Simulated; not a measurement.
# Structure of Sn

Sn, cubic, space group Im3̄m (No. 229), with a = 3.745 Å. Cell and atoms were relaxed with PBEsol.

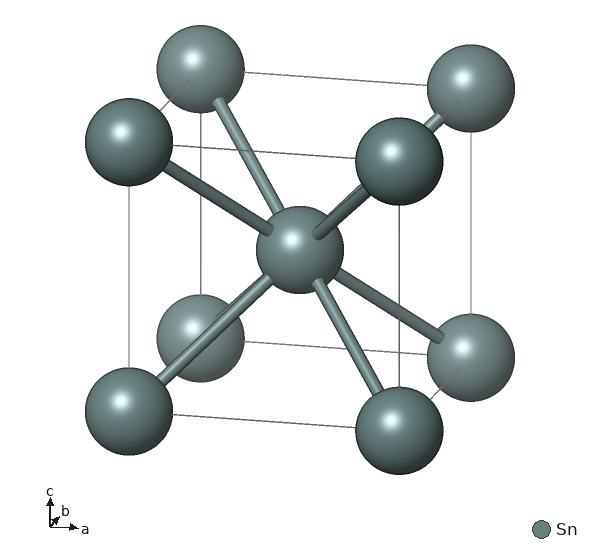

An atom on a face belongs half to this cell, one on an edge a quarter and one at a corner an eighth, since the neighbouring cells share it. That gives:

| element | place | drawn | share of each | atoms |
| --- | --- | --- | --- | --- |
| Sn | at a corner | 8 | 1/8 | 1 |
| Sn | inside | 1 | 1 | 1 |

So the cell holds 2 Sn.

Its volume is 52.51 Å³ and the atoms in it weigh 237.42 u, so the density is 237.42 × 1.6605 / 52.51 = 7.51 g/cm³.

This is not the usual form of Sn, which has the space group I4₁/amd.

Measured cost: 6.2 s on 4 threads of Arm Neoverse N1, shared host (cell relaxation, PBEsol, Sn, 1 atom, k-mesh 16×16×16, cutoff 420 eV).
